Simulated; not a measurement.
**Ti16HO31 (charge −1): single-point calculation (part 1 of 3)**

- system: Ti16HO31 (defect cell, 48 atoms in the cell, total charge −1)
- method: DFT PBE, scalar-relativistic, plane waves, PAW, spin-polarised

The structure derives from a Materials Project entry.

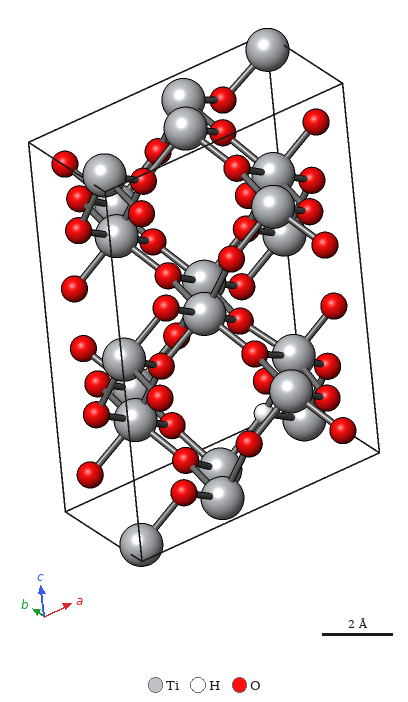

*The input geometry (ball-and-stick view of the cell of the calculation, seen slightly off an axis). An atom can appear more than once, as a periodic image.*

Near neighbours in the periodic cell (some may lie outside the picture): Ti has 6 O at 1.92 to 2.06 Å; Ti has 1 H at 2.06 to 2.09 Å and 5 O at 1.85 to 2.00 Å; H has 3 Ti at 2.06 to 2.09 Å; O has 3 Ti at 1.85 to 2.06 Å.

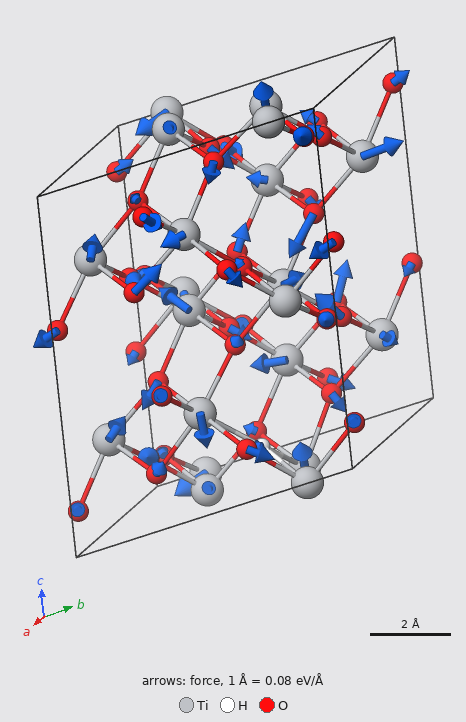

*Forces on the atoms as blue arrows (ball-and-stick view of the cell of the calculation, seen slightly off an axis).*

The largest act on O35 (0.10 eV/Å); Ti13 (0.10 eV/Å); Ti3, Ti15 (0.09 eV/Å); O19, O44 (0.09 eV/Å), among others. Atoms are counted from 1 in the order of the input and aren't labelled in the picture. 

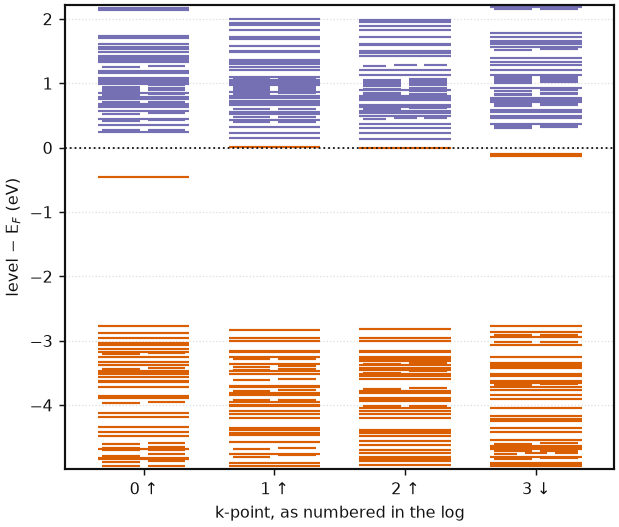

*Kohn–Sham levels near the Fermi level (dotted) at the few k-points that the log prints; levels within 0.02 eV of each other stand side by side.*

The system is metallic on the full mesh.

The input that produced these results follows, with the program's output.

Input
```yaml
crystal:
  lattice:
    - [2.633531, -5.41331, -4.796637]
    - [2.633531, 5.41331, -4.796637]
    - [10.824136, 0.0, 0.0]
  atoms:
    - { symbol: Ti, position: [0.6871859892, 0.0615496186, 0.2500947965] }
    - { symbol: Ti, position: [0.193103555, 0.5618328641, 0.2504647584] }
    - { symbol: Ti, position: [0.4413278526, 0.3153054676, 0.4978231412] }
    - { symbol: Ti, position: [0.9388409526, 0.809953682, 0.4999419768] }
    - { symbol: Ti, position: [0.1903806738, 0.5603281275, 0.7490251209] }
    - { symbol: Ti, position: [0.6898100357, 0.0660997315, 0.7480011929] }
    - { symbol: Ti, position: [0.9478773978, 0.8212890197, -0.0043369731], spin: 0.2 }
    - { symbol: Ti, position: [0.4389457912, 0.3101498195, 0.0008735856] }
    - { symbol: Ti, position: [0.8182491687, 0.4318459574, 0.2576883893], spin: 0.2 }
    - { symbol: Ti, position: [0.3100464256, 0.9405080496, 0.2507064529] }
    - { symbol: Ti, position: [0.5624319918, 0.6918602023, 0.4988293621] }
    - { symbol: Ti, position: [0.0619737233, 0.1840221662, 0.5032746739] }
    - { symbol: Ti, position: [0.3105150324, 0.9393080015, 0.745556175] }
    - { symbol: Ti, position: [0.81169399, 0.4408033151, 0.7506386627] }
    - { symbol: Ti, position: [0.0598414389, 0.1938851516, 0.0013002293] }
    - { symbol: Ti, position: [0.5530627819, 0.6956339736, -0.0072438292], spin: 0.2 }
    - { symbol: H, position: [0.7265135688, 0.6075461202, 0.1054862282], spin: 0.2 }
    - { symbol: O, position: [0.2273551387, 0.106354731, 0.1048125727] }
    - { symbol: O, position: [0.4779101202, 0.8575510894, 0.3543712568] }
    - { symbol: O, position: [0.9773882585, 0.3539116541, 0.3562351736] }
    - { symbol: O, position: [0.2295649344, 0.1071082658, 0.6037174681] }
    - { symbol: O, position: [0.7283099359, 0.6051610759, 0.6044391697] }
    - { symbol: O, position: [0.9803966438, 0.3561070699, 0.8531519967] }
    - { symbol: O, position: [0.4764295353, 0.8555273972, 0.8540382939] }
    - { symbol: O, position: [0.7710949298, 0.8968674746, 0.3963728709] }
    - { symbol: O, position: [0.2701550816, 0.3958081707, 0.3959501807] }
    - { symbol: O, position: [0.5236119271, 0.1448921496, 0.6452322871] }
    - { symbol: O, position: [0.0230610514, 0.6433111387, 0.6443898848] }
    - { symbol: O, position: [0.2723854977, 0.3955215524, 0.8957223746] }
    - { symbol: O, position: [0.7667504841, 0.8843629587, 0.9044033079] }
    - { symbol: O, position: [0.0112140486, 0.6414469465, 0.144827148] }
    - { symbol: O, position: [0.5206874906, 0.1441033075, 0.1458158153] }
    - { symbol: O, position: [0.6442387632, 0.5264113621, 0.3905054074] }
    - { symbol: O, position: [0.1443586905, 0.0213751609, 0.3964877884] }
    - { symbol: O, position: [0.3956822625, 0.7735663807, 0.6445243451] }
    - { symbol: O, position: [0.8940529068, 0.2698490596, 0.6474240284] }
    - { symbol: O, position: [0.1440825228, 0.0223441273, 0.8955484405] }
    - { symbol: O, position: [0.6481168072, 0.5212791914, 0.8995346941] }
    - { symbol: O, position: [0.8914320193, 0.2789657889, 0.1425282712] }
    - { symbol: O, position: [0.3973485727, 0.7684342933, 0.1474772941] }
    - { symbol: O, position: [0.8560493152, 0.9803880256, 0.1049781403] }
    - { symbol: O, position: [0.3546698314, 0.4782497242, 0.1050777682] }
    - { symbol: O, position: [0.6044663129, 0.2308453243, 0.3529813826] }
    - { symbol: O, position: [0.1041169683, 0.7299258281, 0.3519706394] }
    - { symbol: O, position: [0.3584120672, 0.4797838587, 0.6032941818] }
    - { symbol: O, position: [0.8571224827, 0.976313238, 0.607207627] }
    - { symbol: O, position: [0.105658611, 0.7304161658, 0.8523010795] }
    - { symbol: O, position: [0.6064293536, 0.2285654129, 0.8551869972] }
magnetization:
  spin_polarized: true
total_charge: -1
basis:
  ecutwfc: 420
  fft_grid_basis: typed
kpoints:
  mp_grid: { grid: [2, 2, 1] }
hamiltonian:
  xc: pbe
  pseudopotentials: { kind: paw }
scf:
  occupations: { method: gaussian, width: 0.05 }
output:
  forces: true
  stress: false
  eigenvalues: true
  bader: true
  write_density: true
  volumetric_format: npy
  populations: true
```

Run as:
```bash
dft run input.yaml --threads 4 --pin off --max-ram 10240MiB --backend cpu --events-out ev --progress --plain --runs-dir out
```

Output
```
Engine: dft, aarch64-unknown-linux-gnu
Pseudopotentials: kind: paw
Pseudopotential: Ti, paw, valence charge 12, recommended cutoff 420 eV (normal), Ti.paw
Pseudopotential: H, paw, valence charge 1, recommended cutoff 420 eV (normal), H.paw
Pseudopotential: O, paw, valence charge 6, recommended cutoff 420 eV (normal), O.paw
Functional definition: PBE
  parameter kappa = 0.804
  parameter beta = 0.06672455060314922
  exchange = pbe_x(kappa = kappa, mu = beta*pi^2/3)
  correlation = pbe_c(beta = beta)
Crystal: 48 atoms, lattice volume = 562.112 Å³
Basis set: ecut = 420 eV, 10985 PW (Γ), exchange–correlation on 108×108×150 points (8 copies of the dense FFT grid, shifted against one another)
Bands: 239, of which v1, the nominal top of the filled ones, is band 190 counted from 1 (189 counted from 0)
Symmetry: 1 space group operations
Space group: P1 (ITA 1), of the structure as read, at distance tolerance 8.3e-5 Å
Magnetic group: BNS 1.1 (UNI 1), of the structure as read, at distance tolerance 8.3e-5 Å
k-points: 4
Non-local potential: Ti, projectors of the file, l = 0: 3, l = 1: 2, l = 2: 3, l = 3: 1
Non-local potential: H, projectors of the file, l = 0: 2, l = 1: 1
Non-local potential: O, projectors of the file, l = 0: 2, l = 1: 2, l = 2: 1
PAW form: soft (Blöchl's): semilocal exchange-correlation on the pseudo side does not see the compensation charge
PAW one-centre angular grid: Ti, 590 points (default); XC on 64 Gauss nodes
PAW one-centre angular grid: H, 110 points (default); XC on 64 Gauss nodes
PAW one-centre angular grid: O, 110 points (default); XC on 64 Gauss nodes
Initial density: superposition of atomic densities (chi_scale 0.1, normalization cell, long waves kept (reshape's long-wave potential 0.21 eV rms))
Starting moments: Σ|m| = 0.8 μB on 4 of 48 sites
Initial wavefunctions: pseudopotential atomic-orbital guess
Functional: x = pbe(κ = 0.804, μ = 0.2195149727645171), c = pbe(β = 0.06672455060314922)
SCF iter   1: F=—  HF=-57661.498848 eV  |F-HF|=—  |Δ(HF+E_count)|=         —  Δρ=2.88e-2 (↑2.78e-2 ↓2.88e-2)  dr2=2.00e1  dr2_m=6.17e-2  M=0.090 μB ∫|m|=0.171 μB  β_m=0.30  ethr=3.10e-3  ⟨swp⟩=5.2  Hψ=7189  notcnv=0  defer=5
Mixer restart at iter 1: flushing history
preconditioner: auto → Resta (q_TF=auto, 2.556 Å⁻¹)  ε∞=7.5  [insulator: Δε(μ)=0.157 eV  Ē_g=9.772 eV  σ=0.050 eV  W_gap=0.51  n_scr=158 (ndim 8)  ℏωp=24.9 eV  f_vac=0.000  D(μ)=14.63/eV (n_scr^D=102)  ε∞_Penn≈7.5]
spin=Collinear: Resta preconditioning applied to the charge; magnetization (m = ρ↑ − ρ↓) channel mixes plain (no charge-response kernel on spin).
SCF iter   2: F=—  HF=-57658.944811 eV  |F-HF|=—  |Δ(HF+E_count)|=    2.55e0  Δρ=1.98e-2 (↑1.87e-2 ↓1.98e-2)  dr2=9.09e0  dr2_m=3.38e-2  M=0.058 μB ∫|m|=0.132 μB  β_m=0.50  ethr=3.10e-3  ⟨swp⟩=2.0  Hψ=2267  notcnv=0  defer=323
preconditioner: auto → Kerker (q_TF=auto, 2.556 Å⁻¹)  [metal: Δε(μ)=0.001 eV  Ē_g=9.540 eV  σ=0.050 eV  W_gap=0.01  n_scr=158 (ndim 8)  ℏωp=24.9 eV  f_vac=0.000  D(μ)=11.39/eV (n_scr^D=76)]
spin=Collinear: Kerker preconditioning applied to the charge; magnetization (m = ρ↑ − ρ↓) channel mixes plain (no charge-response kernel on spin).
SCF iter   3: F=—  HF=-57657.897290 eV  |F-HF|=—  |Δ(HF+E_count)|=    1.05e0  Δρ=9.97e-3 (↑9.53e-3 ↓9.97e-3)  dr2=3.36e0  dr2_m=3.69e-3  M=0.062 μB ∫|m|=0.114 μB  β_m=0.57  ethr=2.39e-3  ⟨swp⟩=2.0  Hψ=2174  notcnv=0  defer=323
SCF iter   4: F=—  HF=-57657.393850 eV  |F-HF|=—  |Δ(HF+E_count)|=   5.03e-1  Δρ=3.63e-3 (↑3.63e-3 ↓3.62e-3)  dr2=4.73e-1  dr2_m=2.56e-4  M=0.036 μB ∫|m|=0.054 μB  β_m=0.65  ethr=8.85e-4  ⟨swp⟩=2.0  Hψ=2903  notcnv=0  defer=294
SCF iter   5: F=—  HF=-57657.485295 eV  |F-HF|=—  |Δ(HF+E_count)|=   9.14e-2  Δρ=2.50e-3 (↑2.42e-3 ↓2.50e-3)  dr2=1.60e-1  dr2_m=1.59e-4  M=0.035 μB ∫|m|=0.047 μB  β_m=0.74  ethr=1.25e-4  ⟨swp⟩=2.0  Hψ=2732  notcnv=0  defer=294
SCF iter   6: F=—  HF=-57657.567840 eV  |F-HF|=—  |Δ(HF+E_count)|=   8.25e-2  Δρ=1.68e-3 (↑1.68e-3 ↓1.67e-3)  dr2=8.15e-2  dr2_m=2.40e-5  M=0.033 μB ∫|m|=0.043 μB  β_m=0.74  ethr=4.20e-5  ⟨swp⟩=2.0  Hψ=3035  notcnv=0  defer=294
SCF iter   7: F=—  HF=-57657.587735 eV  |F-HF|=—  |Δ(HF+E_count)|=   1.99e-2  Δρ=8.08e-4 (↑8.03e-4 ↓8.08e-4)  dr2=1.85e-2  dr2_m=2.51e-6  M=0.032 μB ∫|m|=0.041 μB  β_m=0.72  ethr=2.14e-5  ⟨swp⟩=2.0  Hψ=2760  notcnv=0  defer=294
SCF iter   8: F=—  HF=-57657.593116 eV  |F-HF|=—  |Δ(HF+E_count)|=   5.38e-3  Δρ=3.60e-4 (↑3.60e-4 ↓3.56e-4)  dr2=3.48e-3  dr2_m=7.03e-7  M=0.031 μB ∫|m|=0.039 μB  β_m=0.73  ethr=4.87e-6  ⟨swp⟩=2.0  Hψ=2750  notcnv=0  defer=294
SCF iter   9: F=—  HF=-57657.595442 eV  |F-HF|=—  |Δ(HF+E_count)|=   2.33e-3  Δρ=2.15e-4 (↑2.15e-4 ↓2.12e-4)  dr2=1.50e-3  dr2_m=3.57e-7  M=0.029 μB ∫|m|=0.037 μB  β_m=0.71  ethr=9.16e-7  ⟨swp⟩=2.0  Hψ=2674  notcnv=0  defer=294
SCF iter  10: F=—  HF=-57657.595949 eV  |F-HF|=—  |Δ(HF+E_count)|=   5.07e-4  Δρ=1.28e-4 (↑1.28e-4 ↓1.26e-4)  dr2=6.09e-4  dr2_m=2.44e-7  M=0.028 μB ∫|m|=0.036 μB  β_m=0.71  ethr=3.93e-7  ⟨swp⟩=2.0  Hψ=2668  notcnv=0  defer=294
SCF iter  11: F=—  HF=-57657.596016 eV  |F-HF|=—  |Δ(HF+E_count)|=   6.74e-5  Δρ=8.23e-5 (↑7.86e-5 ↓8.23e-5)  dr2=2.56e-4  dr2_m=1.95e-7  M=0.027 μB ∫|m|=0.035 μB  β_m=0.70  ethr=1.60e-7  ⟨swp⟩=2.0  Hψ=2670  notcnv=0  defer=294
SCF iter  12: F=—  HF=-57657.596043 eV  |F-HF|=—  |Δ(HF+E_count)|=   2.63e-5  Δρ=3.59e-5 (↑3.59e-5 ↓3.50e-5)  dr2=8.94e-5  dr2_m=1.69e-7  M=0.026 μB ∫|m|=0.033 μB  β_m=0.85  ethr=6.74e-8  ⟨swp⟩=2.0  Hψ=2657  notcnv=0  defer=294
SCF iter  13: F=—  HF=-57657.595861 eV  |F-HF|=—  |Δ(HF+E_count)|=   1.82e-4  Δρ=3.35e-5 (↑3.20e-5 ↓3.35e-5)  dr2=5.31e-5  dr2_m=1.44e-7  M=0.024 μB ∫|m|=0.031 μB  β_m=0.91  ethr=2.35e-8  ⟨swp⟩=2.0  Hψ=2648  notcnv=0  defer=294
SCF iter  14: F=—  HF=-57657.595864 eV  |F-HF|=—  |Δ(HF+E_count)|=   3.35e-6  Δρ=3.50e-5 (↑3.44e-5 ↓3.50e-5)  dr2=3.66e-5  dr2_m=1.25e-7  M=0.022 μB ∫|m|=0.028 μB  β_m=0.75  ethr=1.40e-8  ⟨swp⟩=2.0  Hψ=2700  notcnv=0  defer=294
SCF iter  15: F=—  HF=-57657.595861 eV  |F-HF|=—  |Δ(HF+E_count)|=   3.47e-6  Δρ=1.45e-5 (↑1.45e-5 ↓1.34e-5)  dr2=6.53e-6  dr2_m=1.10e-7  M=0.021 μB ∫|m|=0.027 μB  β_m=0.77  ethr=9.62e-9  ⟨swp⟩=2.0  Hψ=2657  notcnv=0  defer=294
SCF iter  16: F=—  HF=-57657.595862 eV  |F-HF|=—  |Δ(HF+E_count)|=   1.28e-6  Δρ=9.61e-6 (↑9.61e-6 ↓7.84e-6)  dr2=2.32e-6  dr2_m=9.76e-8  M=0.020 μB ∫|m|=0.025 μB  β_m=0.79  ethr=1.72e-9  ⟨swp⟩=2.0  Hψ=2671  notcnv=0  defer=294
SCF iter  17: F=—  HF=-57657.595862 eV  |F-HF|=—  |Δ(HF+E_count)|=   5.62e-7  Δρ=6.33e-6 (↑6.05e-6 ↓6.33e-6)  dr2=7.56e-7  dr2_m=8.31e-8  M=0.018 μB ∫|m|=0.023 μB  β_m=0.87  ethr=6.10e-10  ⟨swp⟩=2.0  Hψ=2668  notcnv=0  defer=294
SCF iter  18: F=—  HF=-57657.595863 eV  |F-HF|=—  |Δ(HF+E_count)|=   3.77e-7  Δρ=5.70e-6 (↑5.70e-6 ↓4.62e-6)  dr2=3.33e-7  dr2_m=7.35e-8  M=0.017 μB ∫|m|=0.022 μB  β_m=0.93  ethr=1.99e-10  ⟨swp⟩=2.0  Hψ=2691  notcnv=0  defer=294
SCF iter  19: F=—  HF=-57657.595863 eV  |F-HF|=—  |Δ(HF+E_count)|=   1.83e-7  Δρ=4.95e-6 (↑4.95e-6 ↓4.08e-6)  dr2=2.21e-7  dr2_m=6.45e-8  M=0.016 μB ∫|m|=0.020 μB  β_m=0.97  ethr=8.76e-11  ⟨swp⟩=2.0  Hψ=3426  notcnv=0  defer=294
SCF iter  20: F=—  HF=-57657.595863 eV  |F-HF|=—  |Δ(HF+E_count)|=   1.61e-7  Δρ=4.99e-6 (↑3.79e-6 ↓4.99e-6)  dr2=2.70e-7  dr2_m=5.25e-8  M=0.014 μB ∫|m|=0.018 μB  β_m=0.97  ethr=5.82e-11  ⟨swp⟩=2.0  Hψ=3426  notcnv=0  defer=294
SCF iter  21: F=—  HF=-57657.595863 eV  |F-HF|=—  |Δ(HF+E_count)|=   1.84e-7  Δρ=5.04e-6 (↑5.04e-6 ↓4.01e-6)  dr2=3.15e-7  dr2_m=3.79e-8  M=0.012 μB ∫|m|=0.016 μB  β_m=0.92  ethr=5.82e-11  ⟨swp⟩=2.0  Hψ=3434  notcnv=0  defer=294
SCF iter  22: F=—  HF=-57657.595863 eV  |F-HF|=—  |Δ(HF+E_count)|=   1.32e-7  Δρ=3.84e-6 (↑3.84e-6 ↓3.19e-6)  dr2=1.73e-7  dr2_m=2.53e-8  M=0.010 μB ∫|m|=0.013 μB  β_m=0.87  ethr=5.82e-11  ⟨swp⟩=2.0  Hψ=3434  notcnv=0  defer=294
SCF iter  23: F=—  HF=-57657.595864 eV  |F-HF|=—  |Δ(HF+E_count)|=   1.43e-7  Δρ=2.82e-6 (↑2.66e-6 ↓2.82e-6)  dr2=1.62e-7  dr2_m=1.22e-8  M=0.007 μB ∫|m|=0.009 μB  β_m=0.80  ethr=4.56e-11  ⟨swp⟩=2.0  Hψ=3434  notcnv=0  defer=294
SCF iter  24: F=—  HF=-57657.595864 eV  |F-HF|=—  |Δ(HF+E_count)|=   1.23e-7  Δρ=2.57e-6 (↑2.57e-6 ↓2.54e-6)  dr2=1.61e-7  dr2_m=3.22e-9  M=0.004 μB ∫|m|=0.005 μB  β_m=0.64  ethr=4.26e-11  ⟨swp⟩=2.0  Hψ=3434  notcnv=0  defer=294
SCF iter  25: F=—  HF=-57657.595864 eV  |F-HF|=—  |Δ(HF+E_count)|=   2.12e-8  Δρ=1.10e-6 (↑1.10e-6 ↓1.09e-6)  dr2=5.26e-8  dr2_m=4.72e-10  M=0.001 μB ∫|m|=0.002 μB  β_m=0.82  ethr=2.63e-11  ⟨swp⟩=8.1  Hψ=7981  notcnv=0
SCF iter  26: F=-57657.595864 eV  HF=-57657.595864 eV  |F-HF|=1.45e-8  |Δ(HF+E_count)|=   8.69e-9  Δρ=7.10e-7 (↑6.88e-7 ↓7.10e-7)  dr2=2.15e-8  dr2_m=8.88e-11  M=0.001 μB ∫|m|=0.001 μB  ethr=1.38e-11  ⟨swp⟩=3.0  Hψ=4921  notcnv=0
SCF 1 converged in 26 iterations: F = -57657.595864 eV  dr2 = 2.15e-8
  greatest PAW one-centre occupation: 0.999 electrons in one spin orbital (limit 2), on the Ti atom at site 10 (counted from 0), in its partial waves of l = 0
Starting moments: Σ|m| = 32.2 μB on 17 of 48 sites
```

Time and hardware: the run behind this (48 atoms in its input) took 3.5 min (wall time) on 4 threads of Arm Neoverse V2, with a peak memory of 2.9 GiB. The host was shared with other jobs. The program was a development build.
